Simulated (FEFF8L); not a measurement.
# Fine structure above the Pb L₃ edge of PbRh at several temperatures

PbRh, hexagonal, space group P6/mmm (No. 191), a = 5.678 Å and c = 4.428 Å. The EXAFS of one Pb site was computed with FEFF from the structure: scattering paths within 5.9 Å, amplitude factor 1. Left: the oscillations, weighted by k². Right: the size of their Fourier transform over k from 3 to 14.5 1/Å. The nearest neighbours are six Rh at 2.84 Å, 12 Pb at 3.96 Å, two Pb at 4.43 Å and six Rh at 4.92 Å.

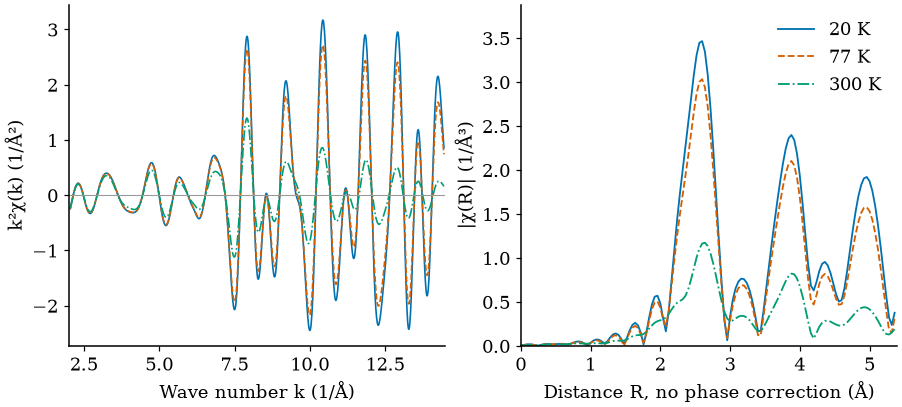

From 20 to 300 K the oscillations between 8 and 12 1/Å shrink to 31 % of their size, and the transform's peak at 2.59 Å, the highest at 20 K, to 34 %. The thermal motion of the atoms smears the distances, which damps the signal more the larger k is. Its size comes from a correlated Debye model with an assumed Debye temperature of 230 K, not from measured or computed vibrations. One Debye temperature serves for all pairs, so stiff bonds are damped too much and soft ones too little. The atoms keep the same mean places at all temperatures: expansion and changes of structure are left out.

What the underlying runs cost (FEFF8L, RhPb, core hole full), all on 1 thread of Arm Neoverse N1, shared host:

| run | runs | wall time |
| --- | --- | --- |
| EXAFS paths | 1 | 14 s |
| EXAFS from stored paths | 2 | 0.11 to 0.12 s each |

Each time is that of one step. Some steps read the files of earlier runs, which need not all be listed here.
